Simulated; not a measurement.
# AlGaN$_{2}$: geometry relaxation (part 1 of 4)

System: AlGaN$_{2}$ (interface cell, 24 atoms in the cell).
Method: DFT PBE, scalar-relativistic, plane waves, PAW, no spin polarisation.

The structure derives from an entry of the Crystallography Open Database. It belongs to a series of runs on one base structure; here: film shifted by (0.5, 0.5) in the plane. Figures and captions count atoms from 1; the log counts them from 0 in places.

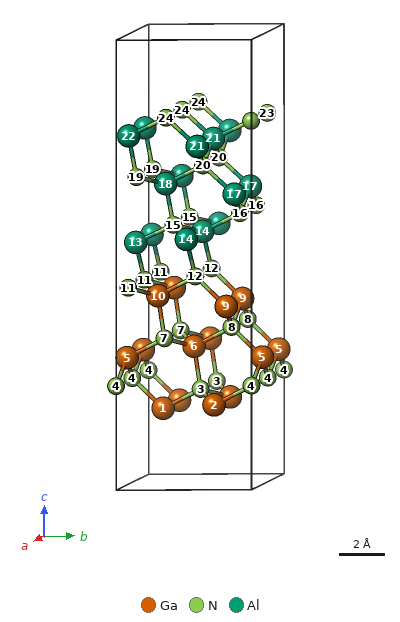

Figure 1. The input geometry (ball-and-stick view of the 2 × 1 repeat of the cell, with the vacuum cut short, seen slightly off an axis; atoms are numbered from 1 in the order of the input).

### Input file
```yaml
crystal:
  lattice:
    - [3.2184289305, 0.0, 0.0]
    - [-1.6092144652, 5.9378516464, 0.0]
    - [0.0, 0.0, 28.5746486421]
  atoms:
    - { symbol: Ga, position: [0.1211307027, 0.2422614054, 0.2624704189] }
    - { symbol: Ga, position: [0.8527691595, 0.705538319, 0.2768251627] }
    - { symbol: "N", position: [0.2679942204, 0.5359884408, 0.2949181653] }
    - { symbol: "N", position: [0.9996326772, 0.9992653544, 0.3092729091] }
    - { symbol: Ga, position: [0.5109614435, 0.0219228871, 0.3485988816] }
    - { symbol: Ga, position: [0.2425999003, 0.4851998007, 0.3629536254] }
    - { symbol: "N", position: [0.6578249612, 0.3156499225, 0.381046628] }
    - { symbol: "N", position: [0.389463418, 0.7789268361, 0.3954013718] }
    - { symbol: Ga, position: [0.9007921844, 0.8015843688, 0.4347273444] }
    - { symbol: Ga, position: [0.6324306412, 0.2648612824, 0.4490820881] }
    - { symbol: "N", position: [0.0476557021, 0.0953114041, 0.4671750907] }
    - { symbol: "N", position: [0.7792941589, 0.5585883177, 0.4815298345] }
    - { symbol: Al, position: [0.2792941589, 0.0585883177, 0.5298243916] }
    - { symbol: Al, position: [0.0101068896, 0.5202139537, 0.5436825198] }
    - { symbol: "N", position: [0.4270528131, 0.3541063993, 0.5596741683] }
    - { symbol: "N", position: [0.1566305535, 0.8132640245, 0.5745047701] }
    - { symbol: Al, position: [0.6659204772, 0.8318442795, 0.6113367971] }
    - { symbol: Al, position: [0.3967332079, 0.2934699154, 0.6251949252] }
    - { symbol: "N", position: [0.8136791315, 0.127362361, 0.6411865738] }
    - { symbol: "N", position: [0.5432568718, 0.5865199862, 0.6560171756] }
    - { symbol: Al, position: [0.0525467955, 0.6051002412, 0.6928492026] }
    - { symbol: Al, position: [0.7833595263, 0.0667258771, 0.7067073307] }
    - { symbol: "N", position: [0.2003054498, 0.9006183228, 0.7226989793] }
    - { symbol: "N", position: [0.9298831901, 0.359775948, 0.7375295811] }
basis:
  ecutwfc: 420
kpoints:
  mp_grid: { grid: [9, 5, 1] }
hamiltonian:
  xc: pbe
scf:
  occupations: { method: gaussian, width: 0.05 }
output:
  forces: true
  eigenvalues: true
  populations: true
  write_density: true
  write_potential: true
  elf: true
  volumetric_format: npy
relax:
  adjacent_minimum: "off"
  f_tol: 0.03
  max_steps: 70
efield:
  axis: 3
  dipole_correction: true
  ramp_width: 0.04
```

Machine: 4 threads of Intel Xeon @ 2.50GHz (Skylake/Cascade Lake), 189 GiB of memory available, shared host.

Run as:
```bash
dft run input.yaml --threads 4 --pin off --max-ram 10240MiB --backend cpu --events-out ev --progress --plain --runs-dir out
```

### Output
```
Engine: dft, x86_64-unknown-linux-gnu
Pseudopotentials: kind: paw
Pseudopotential: Ga, paw, valence charge 13, recommended cutoff 420 eV (normal), Ga.paw
Pseudopotential: N, paw, valence charge 5, recommended cutoff 420 eV (normal), N.paw
Pseudopotential: Al, paw, valence charge 3, recommended cutoff 420 eV (normal), Al.paw
Functional definition: PBE
  parameter kappa = 0.804
  parameter beta = 0.06672455060314922
  exchange = pbe_x(kappa = kappa, mu = beta*pi^2/3)
  correlation = pbe_c(beta = beta)
Crystal: 24 atoms, lattice volume = 546.077 Å³
Basis set: ecut = 420 eV, 10705 PW (Γ), exchange–correlation on 48×90×384 points (8 copies of the dense FFT grid, shifted against one another)
Bands: 102, of which v1, the nominal top of the filled ones, is band 78 counted from 1 (77 counted from 0)
Symmetry: 1 space group operations
Space group: P1 (ITA 1), of the structure as read, at distance tolerance 8.2e-5 Å
k-points: 23 of 45 (time reversal used)
Non-local potential: Ga, projectors of the file, l = 0: 2, l = 1: 2, l = 2: 3, l = 3: 1
Non-local potential: N, projectors of the file, l = 0: 2, l = 1: 2, l = 2: 1
Non-local potential: Al, projectors of the file, l = 0: 2, l = 1: 2, l = 2: 1
PAW form: soft (Blöchl's): semilocal exchange-correlation on the pseudo side does not see the compensation charge
PAW one-centre angular grid: Ga, 590 points (default); XC on 64 Gauss nodes
PAW one-centre angular grid: N, 110 points (default); XC on 64 Gauss nodes
PAW one-centre angular grid: Al, 110 points (default); XC on 64 Gauss nodes
Initial density: superposition of atomic densities (neutral atoms: chi_scale 0, normalization atom), corrected by the library's trained network
Initial wavefunctions: pseudopotential atomic-orbital guess
Functional: x = pbe(κ = 0.804, μ = 0.2195149727645171), c = pbe(β = 0.06672455060314922)
SCF iter   1: F=—  HF=-30540.785418 eV  |F-HF|=—  |Δ(HF+E_count)|=         —  Δρ=1.94e-2  dr2=2.90e1  ethr=1.77e-3  p=-0.319 e·Å  D=-1.06e-1 V/Å  ΔV_dip=3.02 eV  dr2_dipole=2.32e1  V_vac-E_F(+/−)=7.65/4.63 eV  ⟨swp⟩=7.8  Hψ=10448  notcnv=0  defer=298
efield: sawtooth ramp at fractional position 0.9800 (placed from the atoms, in the widest stretch of the axis that holds none; the zero of the levels goes with the place), width 0.0400; the density the first Hamiltonian is built on has a dipole p = -0.319 e·Å; the dipole correction subtracts the counter field D = -1.06e-1 V/Å, which shifts the + side's vacuum level by +3.02 eV against the − side's; the planar-averaged density in the ramp window peaks in size at 3.1e-5 e/Å³
preconditioner: auto → LDOS  [metal: Δε(μ)=0.018 eV  Ē_g=14.295 eV  σ=0.050 eV  W_gap=0.19  n_scr=100 (ndim 8)  ℏωp=19.8 eV  f_vac=0.433  D(μ)=4.80/eV (n_scr^D=24)  β→1.0]
SCF iter   2: F=—  HF=-31366.620959 eV  |F-HF|=—  |Δ(HF+E_count)|=    8.26e2  Δρ=3.51e-1  dr2=4.50e4  ethr=1.77e-3  p=-4.217 e·Å  D=-1.40e0 V/Å  ΔV_dip=39.93 eV  dr2_dipole=5.34e4  V_vac-E_F(+/−)=29.29/-10.64 eV  ⟨swp⟩=31.7  Hψ=39353  notcnv=0  defer=488  recentre
SCF iter   3: F=—  HF=-30541.184696 eV  |F-HF|=—  |Δ(HF+E_count)|=    8.25e2  Δρ=3.49e-2  dr2=9.92e1  ethr=1.77e-3  p=-0.439 e·Å  D=-1.45e-1 V/Å  ΔV_dip=4.16 eV  dr2_dipole=9.16e1  V_vac-E_F(+/−)=7.83/3.66 eV  ⟨swp⟩=14.6  Hψ=20398  notcnv=0  defer=429
SCF iter   4: F=—  HF=-30540.466696 eV  |F-HF|=—  |Δ(HF+E_count)|=   7.18e-1  Δρ=1.14e-2  dr2=8.77e0  ethr=1.77e-3  p=-0.384 e·Å  D=-1.27e-1 V/Å  ΔV_dip=3.64 eV  dr2_dipole=7.26e0  V_vac-E_F(+/−)=7.75/4.12 eV  ⟨swp⟩=4.8  Hψ=3429  notcnv=0  defer=425
SCF iter   5: F=—  HF=-30540.368260 eV  |F-HF|=—  |Δ(HF+E_count)|=   9.84e-2  Δρ=7.54e-3  dr2=2.68e0  ethr=1.77e-3  p=-0.362 e·Å  D=-1.20e-1 V/Å  ΔV_dip=3.43 eV  dr2_dipole=2.05e0  V_vac-E_F(+/−)=7.80/4.36 eV  ⟨swp⟩=3.7  Hψ=2798  notcnv=0  defer=403
SCF iter   6: F=—  HF=-30540.336344 eV  |F-HF|=—  |Δ(HF+E_count)|=   3.19e-2  Δρ=5.74e-3  dr2=2.98e-1  ethr=1.72e-3  p=-0.339 e·Å  D=-1.12e-1 V/Å  ΔV_dip=3.21 eV  dr2_dipole=1.66e-2  V_vac-E_F(+/−)=7.86/4.64 eV  ⟨swp⟩=1.8  Hψ=1974  notcnv=0  defer=392
SCF iter   7: F=—  HF=-30540.324961 eV  |F-HF|=—  |Δ(HF+E_count)|=   1.14e-2  Δρ=3.61e-3  dr2=1.33e-1  ethr=1.91e-4  p=-0.345 e·Å  D=-1.14e-1 V/Å  ΔV_dip=3.27 eV  dr2_dipole=9.91e-4  V_vac-E_F(+/−)=7.92/4.64 eV  ⟨swp⟩=3.8  Hψ=2559  notcnv=0  defer=411
SCF iter   8: F=—  HF=-30540.323255 eV  |F-HF|=—  |Δ(HF+E_count)|=   1.71e-3  Δρ=3.83e-3  dr2=2.85e-1  ethr=8.52e-5  p=-0.341 e·Å  D=-1.13e-1 V/Å  ΔV_dip=3.22 eV  dr2_dipole=9.78e-3  V_vac-E_F(+/−)=7.98/4.75 eV  ⟨swp⟩=3.0  Hψ=2329  notcnv=0  defer=403
SCF iter   9: F=—  HF=-30540.326316 eV  |F-HF|=—  |Δ(HF+E_count)|=   3.06e-3  Δρ=3.66e-3  dr2=1.32e0  ethr=8.52e-5  p=-0.333 e·Å  D=-1.10e-1 V/Å  ΔV_dip=3.16 eV  dr2_dipole=1.33e0  V_vac-E_F(+/−)=7.97/4.81 eV  ⟨swp⟩=2.9  Hψ=2570  notcnv=0  defer=396  recentre
SCF iter  10: F=—  HF=-30540.321199 eV  |F-HF|=—  |Δ(HF+E_count)|=   5.12e-3  Δρ=1.95e-3  dr2=5.01e-2  ethr=8.52e-5  p=-0.355 e·Å  D=-1.18e-1 V/Å  ΔV_dip=3.36 eV  dr2_dipole=4.28e-5  V_vac-E_F(+/−)=7.99/4.63 eV  ⟨swp⟩=2.7  Hψ=2880  notcnv=0  defer=393
SCF iter  11: F=—  HF=-30540.321375 eV  |F-HF|=—  |Δ(HF+E_count)|=   1.76e-4  Δρ=1.92e-3  dr2=9.59e-2  ethr=3.21e-5  p=-0.365 e·Å  D=-1.21e-1 V/Å  ΔV_dip=3.46 eV  dr2_dipole=6.15e-2  V_vac-E_F(+/−)=8.00/4.55 eV  ⟨swp⟩=1.7  Hψ=2216  notcnv=0  defer=391  recentre
SCF iter  12: F=—  HF=-30540.320496 eV  |F-HF|=—  |Δ(HF+E_count)|=   8.79e-4  Δρ=7.77e-4  dr2=8.49e-3  ethr=3.21e-5  p=-0.368 e·Å  D=-1.22e-1 V/Å  ΔV_dip=3.48 eV  dr2_dipole=2.35e-3  V_vac-E_F(+/−)=8.01/4.53 eV  ⟨swp⟩=1.4  Hψ=2038  notcnv=0  defer=389
SCF iter  13: F=—  HF=-30540.320546 eV  |F-HF|=—  |Δ(HF+E_count)|=   4.99e-5  Δρ=3.97e-4  dr2=1.82e-3  ethr=5.44e-6  p=-0.369 e·Å  D=-1.22e-1 V/Å  ΔV_dip=3.50 eV  dr2_dipole=4.42e-4  V_vac-E_F(+/−)=8.01/4.52 eV  ⟨swp⟩=2.1  Hψ=2495  notcnv=0  defer=389
SCF iter  14: F=—  HF=-30540.320545 eV  |F-HF|=—  |Δ(HF+E_count)|=   7.03e-7  Δρ=2.61e-4  dr2=6.83e-4  ethr=1.17e-6  p=-0.369 e·Å  D=-1.22e-1 V/Å  ΔV_dip=3.50 eV  dr2_dipole=2.67e-4  V_vac-E_F(+/−)=8.01/4.51 eV  ⟨swp⟩=2.2  Hψ=2747  notcnv=0  defer=388
SCF iter  15: F=—  HF=-30540.320539 eV  |F-HF|=—  |Δ(HF+E_count)|=   6.02e-6  Δρ=1.18e-4  dr2=2.08e-4  ethr=4.38e-7  p=-0.368 e·Å  D=-1.22e-1 V/Å  ΔV_dip=3.49 eV  dr2_dipole=7.81e-5  V_vac-E_F(+/−)=8.00/4.52 eV  ⟨swp⟩=2.1  Hψ=2640  notcnv=0  defer=388
SCF iter  16: F=—  HF=-30540.320555 eV  |F-HF|=—  |Δ(HF+E_count)|=   1.57e-5  Δρ=7.80e-5  dr2=1.95e-4  ethr=1.33e-7  p=-0.368 e·Å  D=-1.22e-1 V/Å  ΔV_dip=3.49 eV  dr2_dipole=9.79e-5  V_vac-E_F(+/−)=8.00/4.52 eV  ⟨swp⟩=2.1  Hψ=2821  notcnv=0  defer=387
SCF iter  17: F=—  HF=-30540.320560 eV  |F-HF|=—  |Δ(HF+E_count)|=   5.41e-6  Δρ=6.06e-5  dr2=5.29e-5  ethr=1.25e-7  p=-0.368 e·Å  D=-1.22e-1 V/Å  ΔV_dip=3.48 eV  dr2_dipole=1.33e-6  V_vac-E_F(+/−)=8.00/4.52 eV  ⟨swp⟩=1.2  Hψ=1978  notcnv=0  defer=387
SCF iter  18: F=-30540.320555 eV  HF=-30540.320560 eV  |F-HF|=4.60e-6  |Δ(HF+E_count)|=   5.55e-7  Δρ=3.19e-5  dr2=1.20e-5  ethr=1.44e-8  p=-0.367 e·Å  D=-1.22e-1 V/Å  ΔV_dip=3.48 eV  dr2_dipole=6.43e-7  V_vac-E_F(+/−)=8.00/4.52 eV  ⟨swp⟩=41.0  Hψ=38270  notcnv=0
SCF 1 converged in 18 iterations: F = -30540.320555 eV  dr2 = 1.20e-5
  Residual-converged pass: ⟨swp⟩=1.0  Hψ=2438  notcnv=0  max |occ|·‖R‖ = 7.1e-9 eV (tolerance 1.0e-8 eV)  dr2=1.20e-5  dr2_onsite=5.66e-7  max |Δocc| = 1.5e-10
  greatest PAW one-centre occupation: 0.995 electrons in one spin orbital (limit 2), on the Ga atom at site 1 (counted from 0), in its partial waves of l = 2
relax step   1: F+E_penalty+E_count = -30540.32055528 eV  Δ(F+E_penalty+E_count) = +0.000e0 eV  max|allowed force component| = 2.651e0 eV/Å  Δτ_max = 0.0000 Å  (18 SCF iters, dr2 threshold 2.25e-5 eV, accepted)
Initial density: handed on by an earlier stage of this run
Initial wavefunctions: those handed on with the density
iter 1 solved again at ethr=2.37e-3 eV; its pass at ethr=3.10e-3 eV (dr2=3.70e0 eV) is discarded
```

Cost: the PBE relaxation behind this (24 atoms in its input) needed 21 min of wall time on 4 threads of Intel Xeon at 2.5 GHz (Skylake/Cascade Lake). The machine was shared, so the time is rough. The program was a development build.
